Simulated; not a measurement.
**CH₅ClOSi: one molecule under many settings**

Aim: run CH₅ClOSi under a spread of inputs, and see what each costs and gives.

Computed with an electronic-structure code, Gaussian basis. Level: the settings change from run to run.

### 1 The relaxed structure

The structure was relaxed beforehand with PBE0-D4 in a triple-zeta def2 set.

SMILES `O[SiH2]CCl`, 9 atoms, charge 0, spin multiplicity 1.

Atoms are counted from 1 here; the program's logs count them from 0.

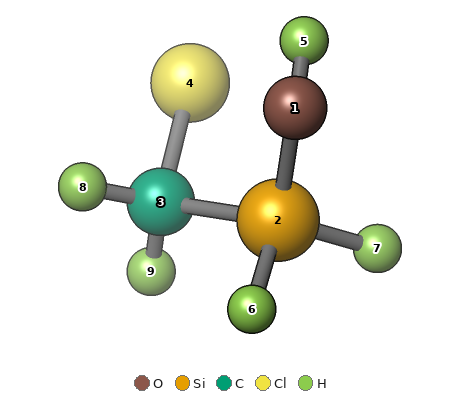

The structure; oxygen brown, silicon amber, carbon teal, chlorine yellow, hydrogen green; atoms are numbered from 1 in the order of the file.

### 2 wPBEh/aug-pcseg-2

Options: a point charge of 1.00 e beside it, relativity set to none.

in.yaml

```yaml
crystal:
  periodic: [false, false, false]
  atoms:
    - {symbol: O, position_ang: [-0.106661, 0.958242, -1.577483]}
    - {symbol: Si, position_ang: [0.729991, 0.089212, -0.464072]}
    - {symbol: C, position_ang: [-0.328944, -0.207234, 1.062596]}
    - {symbol: Cl, position_ang: [-1.836749, -1.016281, 0.528185]}
    - {symbol: H, position_ang: [-0.963401, 0.607429, -1.830644]}
    - {symbol: H, position_ang: [1.916183, 0.903210, -0.104222]}
    - {symbol: H, position_ang: [1.144927, -1.240707, -0.981629]}
    - {symbol: H, position_ang: [-0.618852, 0.719750, 1.558136]}
    - {symbol: H, position_ang: [0.152008, -0.860020, 1.792132]}
basis:
  gaussian: {orbitals: aug-pcseg-2, point_charges: [{charge: 1.00, position_ang: [6.174, -0.290, -0.210]}]}
hamiltonian: {xc: {name: wPBEh}, pseudopotentials: {relativity: none}}
```

Started as:

```bash
dft run in.yaml --threads 2 --pin off --events-out ev --progress --plain --max-ram 4352MiB
```

The program printed:

```text
Functional definition: wPBEh
  name "wPBEh"
  cite "Heyd, Scuseria & Ernzerhof, J. Chem. Phys. 118, 8207 (2003) doi:10.1063/1.1564060"
  cite "Krukau, Vydrov, Izmaylov & Scuseria, J. Chem. Phys. 125, 224106 (2006) doi:10.1063/1.2404663"
  cite "Heyd & Scuseria, J. Chem. Phys. 120, 7274 (2004) doi:10.1063/1.1668634"
  cite "Ernzerhof & Perdew, J. Chem. Phys. 109, 3313 (1998) doi:10.1063/1.476928"
  cite "Perdew, Burke & Ernzerhof, Phys. Rev. Lett. 77, 3865 (1996) doi:10.1103/PhysRevLett.77.3865"
  parent pbe
  parameter a = 0.25
  parameter omega = 0.11/bohr
  exchange = wpbe_x - a*pbe_x_sr(omega) + a*exact_x_sr(omega)
  correlation = pbe_c
1393 factors; their error is unknown
165 factors; integrals over basis functions are off by at most 1.7e-6 eV
mean field evaluation 1: about -23550.8695 eV, gradient 6.8e1 eV
mean field evaluation 2: about -23512.6279 eV, gradient 1.4e2 eV
mean field evaluation 4: about -23559.3120 eV, gradient 1.4e1 eV
mean field evaluation 8: about -23559.7107 eV, gradient 1.7e-1 eV
mean field evaluation 16: about -23559.8192 eV, gradient 1.9e-4 eV
mean field -23559.81917995 eV, -865.8073854441 hartree, gradient 2.6e-5 eV, S^2 0.000000; 0 other end points of the search recorded, 0 dependent functions left out
reference -23559.81925273 eV, -865.8073881188 hartree; 25, 25 occupied and 282, 282 virtual orbitals, 1393 factors
Total energy: -23559.81925273 eV, -865.8073881188 hartree
```

Run time: 9.5 s. Hardware: 2 threads of Arm Neoverse V1, shared host; peak memory 0.75 GiB.

### 3 B97/aug-cc-pVDZ

This run has charge -1, multiplicity 2, atoms shaken by 0.08 Å, high accuracy.

in.yaml

```yaml
crystal:
  periodic: [false, false, false]
  atoms:
    - {symbol: O, position_ang: [-0.243994, 1.083435, -1.509683]}
    - {symbol: Si, position_ang: [0.734265, 0.001157, -0.336240]}
    - {symbol: C, position_ang: [-0.317839, -0.174038, 1.042806]}
    - {symbol: Cl, position_ang: [-1.851554, -0.992858, 0.493135]}
    - {symbol: H, position_ang: [-0.967817, 0.761175, -1.655943]}
    - {symbol: H, position_ang: [2.009394, 0.941504, -0.049353]}
    - {symbol: H, position_ang: [1.113067, -1.214096, -0.966280]}
    - {symbol: H, position_ang: [-0.697993, 0.714326, 1.517245]}
    - {symbol: H, position_ang: [0.142548, -0.848370, 1.813637]}
basis:
  gaussian: {orbitals: aug-cc-pVDZ}
total_charge: -1
magnetization: {spin_polarized: true, initial_magnetization: 1}
hamiltonian: {xc: {name: B97}}
accuracy: high
```

Same command.

The program printed, cut to the lines that bear on the results:

```text
Functional definition: B97
  name "B97"
  cite "Becke, J. Chem. Phys. 107, 8554 (1997) doi:10.1063/1.475007"
[...]
      + integral(e_c_pw_opposite_spin*poly(b97_u_opposite, cos0, cos1, cos2))
2912 factors; integrals over basis functions are off by at most 3.5e-9 eV
[...]
mean field -23561.49056814 eV, -865.8688078272 hartree, gradient 5.3e-8 eV, S^2 0.750400; 10 other end points of the search recorded, 0 dependent functions left out
reference -23561.49057385 eV, -865.8688080372 hartree; 26, 25 occupied and 119, 120 virtual orbitals, 2912 factors
Total energy: -23561.49057385 eV, -865.8688080372 hartree
```

Wall time 5.5 min (2 threads of Arm Neoverse V1, shared host); peak memory 1.5 GiB.

⟨S²⟩ 0.750.

### 4 revPBE/def2-TZVP

Set apart from the defaults: charge +1, multiplicity 2, atoms shaken by 0.03 Å.

in.yaml

```yaml
crystal:
  periodic: [false, false, false]
  atoms:
    - {symbol: O, position_ang: [-0.109175, 0.936004, -1.619373]}
    - {symbol: Si, position_ang: [0.725432, 0.128393, -0.404129]}
    - {symbol: C, position_ang: [-0.332483, -0.252159, 1.058786]}
    - {symbol: Cl, position_ang: [-1.843146, -1.025449, 0.571581]}
    - {symbol: H, position_ang: [-0.895432, 0.600117, -1.846448]}
    - {symbol: H, position_ang: [1.886584, 0.896734, -0.087837]}
    - {symbol: H, position_ang: [1.123418, -1.233250, -0.999376]}
    - {symbol: H, position_ang: [-0.663329, 0.695332, 1.547851]}
    - {symbol: H, position_ang: [0.199654, -0.776634, 1.817968]}
basis:
  gaussian: {orbitals: def2-TZVP}
total_charge: 1
magnetization: {spin_polarized: true, initial_magnetization: 1}
hamiltonian: {xc: {name: revPBE}}
```

The command is unchanged.

The program printed:

```text
Functional definition: revPBE
  name "revPBE"
  cite "Zhang & Yang, Phys. Rev. Lett. 80, 890 (1998) doi:10.1103/PhysRevLett.80.890"
  cite "Perdew, Burke & Ernzerhof, Phys. Rev. Lett. 77, 3865 (1996) doi:10.1103/PhysRevLett.77.3865"
  parameter kappa = 1.245
  parameter beta = 0.06672455060314922
  exchange = pbe_x(kappa = kappa, mu = beta*pi^2/3)
  correlation = pbe_c(beta = beta)
1059 factors; their error is unknown
mean field evaluation 1: about -23530.4127 eV, gradient 7.7e1 eV
mean field evaluation 2: about -23349.9723 eV, gradient 1.6e2 eV
mean field evaluation 4: about -23547.7238 eV, gradient 3.5e1 eV
mean field evaluation 8: about -23553.8395 eV, gradient 1.5e0 eV
mean field evaluation 16: about -23553.8366 eV, gradient 1.4e-2 eV
mean field evaluation 32: about -23552.5984 eV, gradient 3.1e0 eV
mean field -23553.83663050 eV, -865.5875308069 hartree, gradient 2.4e-5 eV, S^2 0.752268; 3 other end points of the search recorded, 0 dependent functions left out
reference -23553.83667970 eV, -865.5875326150 hartree; 25, 24 occupied and 141, 142 virtual orbitals, 1059 factors
Total energy: -23553.83667970 eV, -865.5875326150 hartree
```

It took 10 s on 2 threads of Arm Neoverse V1, shared host; peak memory 0.38 GiB.

⟨S²⟩ 0.752.

### 5 CAM-B3LYP/STO-3G

This run has the search for lower states set to off.

in.yaml

```yaml
crystal:
  periodic: [false, false, false]
  atoms:
    - {symbol: O, position_ang: [-0.106661, 0.958242, -1.577483]}
    - {symbol: Si, position_ang: [0.729991, 0.089212, -0.464072]}
    - {symbol: C, position_ang: [-0.328944, -0.207234, 1.062596]}
    - {symbol: Cl, position_ang: [-1.836749, -1.016281, 0.528185]}
    - {symbol: H, position_ang: [-0.963401, 0.607429, -1.830644]}
    - {symbol: H, position_ang: [1.916183, 0.903210, -0.104222]}
    - {symbol: H, position_ang: [1.144927, -1.240707, -0.981629]}
    - {symbol: H, position_ang: [-0.618852, 0.719750, 1.558136]}
    - {symbol: H, position_ang: [0.152008, -0.860020, 1.792132]}
basis:
  gaussian: {orbitals: STO-3G}
hamiltonian: {xc: {name: CAM-B3LYP}}
scf: {lower_state_search: off}
output: {forces: true}
```

Same command.

The program printed, cut to the lines that bear on the results:

```text
Functional definition: CAM-B3LYP
  name "CAM-B3LYP"
  cite "Yanai, Tew & Handy, Chem. Phys. Lett. 393, 51 (2004) doi:10.1016/j.cplett.2004.06.011"
  cite "Iikura, Tsuneda, Yanai & Hirao, J. Chem. Phys. 115, 3540 (2001) doi:10.1063/1.1383587"
  cite "Becke, Phys. Rev. A 38, 3098 (1988) doi:10.1103/PhysRevA.38.3098"
  cite "Lee, Yang & Parr, Phys. Rev. B 37, 785 (1988) doi:10.1103/PhysRevB.37.785"
  cite "Vosko, Wilk & Nusair, Can. J. Phys. 58, 1200 (1980) doi:10.1139/p80-159"
[...]
  # Exact exchange under (alpha + beta erf(omega r))/r, Becke's under what is left of 1/r.
[...]
404 factors; integrals over basis functions are off by at most 3.0e-5 eV
172 factors; integrals over basis functions are off by at most 2.0e-6 eV
[...]
mean field -23294.38626963 eV, -856.0529059068 hartree, gradient 5.7e-6 eV, S^2 0.000000; 0 other end points of the search recorded, 0 dependent functions left out
[...]
Atom 0 at    -0.106661     0.958242    -1.577483 Å, force     2.186699     2.464489    -0.416613 eV/Å
Atom 1 at     0.729991     0.089212    -0.464072 Å, force     1.485779    -1.021214     0.386362 eV/Å
Atom 2 at    -0.328944    -0.207234     1.062596 Å, force     1.087923     0.405138     0.057545 eV/Å
Atom 3 at    -1.836749    -1.016281     0.528185 Å, force    -1.346878    -0.678275    -0.322734 eV/Å
Atom 4 at    -0.963401     0.607429    -1.830644 Å, force    -2.395827    -1.536994    -0.354651 eV/Å
Atom 5 at     1.916183     0.903210    -0.104222 Å, force    -0.868840    -0.583491    -0.277484 eV/Å
Atom 6 at     1.144927    -1.240707    -0.981629 Å, force    -0.219700     0.839028     0.453902 eV/Å
Atom 7 at    -0.618852     0.719750     1.558136 Å, force    -0.061264     0.257234     0.211367 eV/Å
Atom 8 at     0.152008    -0.860020     1.792132 Å, force     0.132109    -0.145916     0.262305 eV/Å
Dipole moment:     0.264691     0.039664     0.106809 e Å
Checks for a lower state left out: stability, starts, cluster_reference, orbital_swaps, neighbouring_geometries, increment
```

It took 0.75 s on 2 threads of Arm Neoverse V1, shared host.

Largest force 3.321 eV/Å, dipole 1.38 D.

### 6 PBEsol/aug-cc-pVTZ

This run has unrestricted orbitals.

Edit in.yaml of step 5 so:

```diff
@@ -13,5 +13,5 @@
 basis:
-  gaussian: {orbitals: STO-3G}
-hamiltonian: {xc: {name: CAM-B3LYP}}
-scf: {lower_state_search: off}
+  gaussian: {orbitals: aug-cc-pVTZ}
+magnetization: {spin_polarized: true, initial_magnetization: 0}
+hamiltonian: {xc: {name: PBEsol}}
 output: {forces: true}
```

The command is unchanged.

The program printed, cut to the lines that bear on the results:

```text
Functional definition: PBEsol
  name "PBEsol"
  cite "Perdew et al., Phys. Rev. Lett. 100, 136406 (2008) doi:10.1103/PhysRevLett.100.136406"
  cite "Perdew, Burke & Ernzerhof, Phys. Rev. Lett. 77, 3865 (1996) doi:10.1103/PhysRevLett.77.3865"
  parent pbesol
[...]
1414 factors; their error is unknown
[...]
mean field -23511.30826084 eV, -864.0246420487 hartree, gradient 2.9e-5 eV, S^2 0.000000; 0 other end points of the search recorded, 0 dependent functions left out
[...]
reference -23511.30832707 eV, -864.0246444828 hartree; 25, 25 occupied and 282, 282 virtual orbitals, 1414 factors
Total energy: -23511.30832707 eV, -864.0246444828 hartree
Atom 0 at    -0.106661     0.958242    -1.577483 Å, force     0.238395     0.555626    -0.254915 eV/Å
Atom 1 at     0.729991     0.089212    -0.464072 Å, force     0.067855    -0.215762     0.311928 eV/Å
Atom 2 at    -0.328944    -0.207234     1.062596 Å, force     0.021033    -0.027393    -0.145241 eV/Å
Atom 3 at    -1.836749    -1.016281     0.528185 Å, force    -0.157912    -0.079248    -0.085304 eV/Å
Atom 4 at    -0.963401     0.607429    -1.830644 Å, force    -0.531414    -0.225452    -0.149475 eV/Å
Atom 5 at     1.916183     0.903210    -0.104222 Å, force     0.212787     0.161862     0.052716 eV/Å
Atom 6 at     1.144927    -1.240707    -0.981629 Å, force     0.081384    -0.255245    -0.092107 eV/Å
Atom 7 at    -0.618852     0.719750     1.558136 Å, force    -0.080730     0.276060     0.144413 eV/Å
Atom 8 at     0.152008    -0.860020     1.792132 Å, force     0.148602    -0.190448     0.217984 eV/Å
Dipole moment:     0.069256    -0.017393     0.185973 e Å
```

Wall time 13 s (2 threads of Arm Neoverse V1, shared host); peak memory 0.57 GiB.

Largest force 0.656 eV/Å, dipole 0.96 D, ⟨S²⟩ 0.000.

### 7 LC-wPBE/x2c-TZVPPall

Options: charge +1, multiplicity 2, atoms shaken by 0.03 Å.

in.yaml

```yaml
crystal:
  periodic: [false, false, false]
  atoms:
    - {symbol: O, position_ang: [-0.095637, 0.940616, -1.520745]}
    - {symbol: Si, position_ang: [0.787439, 0.035943, -0.418548]}
    - {symbol: C, position_ang: [-0.392678, -0.226547, 1.027600]}
    - {symbol: Cl, position_ang: [-1.845425, -0.992276, 0.563816]}
    - {symbol: H, position_ang: [-0.965941, 0.576730, -1.844977]}
    - {symbol: H, position_ang: [1.914753, 0.936726, -0.123396]}
    - {symbol: H, position_ang: [1.155780, -1.233074, -0.951041]}
    - {symbol: H, position_ang: [-0.582376, 0.710502, 1.570652]}
    - {symbol: H, position_ang: [0.129982, -0.866041, 1.780940]}
basis:
  gaussian: {orbitals: x2c-TZVPPall}
total_charge: 1
magnetization: {spin_polarized: true, initial_magnetization: 1}
hamiltonian: {xc: {name: LC-wPBE}}
```

Launched as before.

The program printed, cut to the lines that bear on the results:

```text
Functional definition: LC-wPBE
  name "LC-wPBE"
  cite "Vydrov & Scuseria, J. Chem. Phys. 125, 234109 (2006) doi:10.1063/1.2409292"
  cite "Heyd & Scuseria, J. Chem. Phys. 120, 7274 (2004) doi:10.1063/1.1668634"
  cite "Ernzerhof & Perdew, J. Chem. Phys. 109, 3313 (1998) doi:10.1063/1.476928"
  cite "Perdew, Burke & Ernzerhof, Phys. Rev. Lett. 77, 3865 (1996) doi:10.1103/PhysRevLett.77.3865"
  parent pbe
[...]
1225 factors; their error is unknown
360 factors; integrals over basis functions are off by at most 2.5e-5 eV
[...]
mean field -23608.03059532 eV, -867.5791222801 hartree, gradient 4.0e-5 eV, S^2 0.757492; 4 other end points of the search recorded, 0 dependent functions left out
reference -23608.03059532 eV, -867.5791222803 hartree; 25, 24 occupied and 191, 192 virtual orbitals, 1225 factors
Total energy: -23608.03059532 eV, -867.5791222803 hartree
Relativity: scalar
```

Wall time 19 s (2 threads of Arm Neoverse V1, shared host); peak memory 0.73 GiB.

⟨S²⟩ 0.757.

### 8 CCSD/STO-3G

Options: charge -1, multiplicity 2, atoms shaken by 0.08 Å, 1 DIIS vectors.

in.yaml

```yaml
crystal:
  periodic: [false, false, false]
  atoms:
    - {symbol: O, position_ang: [0.031942, 0.968299, -1.652501]}
    - {symbol: Si, position_ang: [0.680531, 0.136431, -0.431971]}
    - {symbol: C, position_ang: [-0.319449, -0.178370, 1.047295]}
    - {symbol: Cl, position_ang: [-1.846023, -1.032750, 0.607741]}
    - {symbol: H, position_ang: [-1.051850, 0.723129, -1.824984]}
    - {symbol: H, position_ang: [1.963401, 0.915569, -0.234768]}
    - {symbol: H, position_ang: [1.007411, -1.148026, -0.890862]}
    - {symbol: H, position_ang: [-0.659015, 0.730779, 1.558533]}
    - {symbol: H, position_ang: [0.173989, -0.907248, 1.703868]}
basis:
  gaussian: {orbitals: STO-3G}
total_charge: -1
magnetization: {spin_polarized: true, initial_magnetization: 1}
hamiltonian: {xc: {name: HF}}
correlation: {method: ccsd, diis_vectors: 1}
```

Same command.

The program printed, cut to the lines that bear on the results:

```text
Functional definition: HF
  name "HF"
  cite "Fock, Z. Phys. 61, 126 (1930) doi:10.1007/BF01340294"
  parent pbe
[...]
407 factors; integrals over basis functions are off by at most 3.6e-5 eV
[...]
mean field -23239.47840374 eV, -854.0350790533 hartree, gradient 2.0e-6 eV, S^2 0.757960; 2 other end points of the search recorded, 0 dependent functions left out
determinant -23239.47840374 eV, -854.0350790533 hartree, with singles and doubles -23243.98225311 eV, -854.2005924649 hartree
determinant -23236.50529515 eV, -853.9258193278 hartree, with singles and doubles -23241.21717150 eV, -854.0989775899 hartree
12 core orbitals not correlated: weight in the atoms' cores, before any rotation towards them, 1.000 or more for the frozen orbitals, at most 0.000 for the correlated occupied ones
reference -23239.47840374 eV, -854.0350790533 hartree; 14, 13 occupied and 7, 8 virtual orbitals, 407 factors
second order -3.34604018 eV of doubles, -0.00000000 eV of singles
cycle   1  -4.50347904 eV  change    3.7e-4 eV  update   8.1e-4
[...]
cycle  10  -4.50322451 eV  change   -1.1e-6 eV  update   2.6e-5
Total energy: -23243.98162825 eV, -854.2005695015 hartree
```

Run time: 0.6 s. Hardware: 2 threads of Arm Neoverse V1, shared host.

⟨S²⟩ 0.758, T1 0.012.

### 9 wB97/def2-TZVPP

Options: atoms shaken by 0.08 Å.

in.yaml

```yaml
crystal:
  periodic: [false, false, false]
  atoms:
    - {symbol: O, position_ang: [-0.172188, 0.919558, -1.549876]}
    - {symbol: Si, position_ang: [0.759546, 0.095279, -0.670715]}
    - {symbol: C, position_ang: [-0.369869, -0.109115, 1.250690]}
    - {symbol: Cl, position_ang: [-1.880152, -1.045747, 0.558306]}
    - {symbol: H, position_ang: [-0.943761, 0.514132, -1.693431]}
    - {symbol: H, position_ang: [1.828606, 1.011015, -0.142886]}
    - {symbol: H, position_ang: [1.192734, -1.301815, -0.948093]}
    - {symbol: H, position_ang: [-0.608050, 0.743138, 1.478681]}
    - {symbol: H, position_ang: [0.182489, -0.870718, 1.802237]}
basis:
  gaussian: {orbitals: def2-TZVPP}
hamiltonian: {xc: {name: wB97}}
```

Launched as before.

The program printed, cut to the lines that bear on the results:

```text
Functional definition: wB97
  name "wB97"
  cite "Chai & Head-Gordon, J. Chem. Phys. 128, 084106 (2008) doi:10.1063/1.2834918"
  cite "Becke, J. Chem. Phys. 107, 8554 (1997) doi:10.1063/1.475007"
[...]
  # The coefficients of nought are those of the uniform gas.
[...]
      + integral(e_c_pw_opposite_spin*poly(b97_u_opposite, 1, cos1, cos2, cos3, cos4))
1208 factors; their error is unknown
358 factors; integrals over basis functions are off by at most 2.8e-5 eV
[...]
mean field -23565.90734082 eV, -866.0311212294 hartree, gradient 5.7e-5 eV, S^2 0.000000; 0 other end points of the search recorded, 0 dependent functions left out
reference -23565.90733051 eV, -866.0311208506 hartree; 25, 25 occupied and 191, 191 virtual orbitals, 1208 factors
Total energy: -23565.90733051 eV, -866.0311208506 hartree
```

Run time: 8 s. Hardware: 2 threads of Arm Neoverse V1, shared host; peak memory 0.39 GiB.

### 10 The runs in one table

```tsv
level	charge	multiplicity	geometry	functions	energy (eV)	time
wPBEh/aug-pcseg-2	0	1	relaxed, point charge	307	-23559.819	9.5 s
B97/aug-cc-pVDZ	-1	2	shaken	145	-23561.491	5.5 min
revPBE/def2-TZVP	1	2	shaken	166	-23553.837	10 s
CAM-B3LYP/STO-3G	0	1	relaxed	33	-23294.386	0.75 s
PBEsol/aug-cc-pVTZ	0	1	relaxed	307	-23511.308	13 s
LC-wPBE/x2c-TZVPPall	1	2	shaken	216	-23608.031	19 s
CCSD/STO-3G	-1	2	shaken	33	-23243.982	0.6 s
wB97/def2-TZVPP	0	1	shaken	216	-23565.907	8 s
```

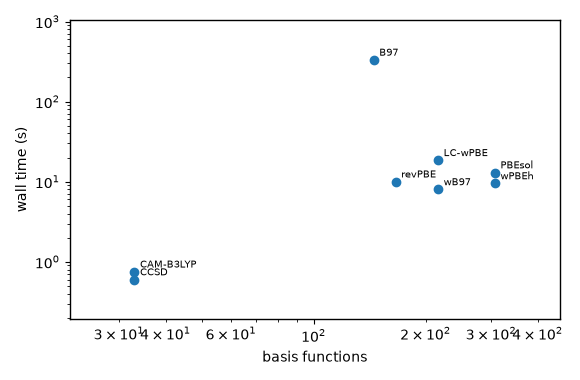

Wall time against the number of basis functions (shared host).

### 11 Summary of results

| quantity | value |
| --- | --- |
| runs | 8 |
| quickest | CCSD/STO-3G, 0.6 s |
| slowest | B97/aug-cc-pVDZ, 5.5 min |
| spread of total energies, same state and geometry | 216.9 eV |
| dipole, same state and geometry | 0.96 to 1.38 D |

In words: B97/aug-cc-pVDZ took 553 times as long as CCSD/STO-3G. The jobs differ in tasks and options as well as level. Total energies at one charge and spin differ by 217 eV between levels, so only differences within one level mean anything. At the PBE0-D4/def2-TZVP geometry and in the same state, runs without warnings or point charges leave forces up to 3.32 eV/Å (CAM-B3LYP/STO-3G).
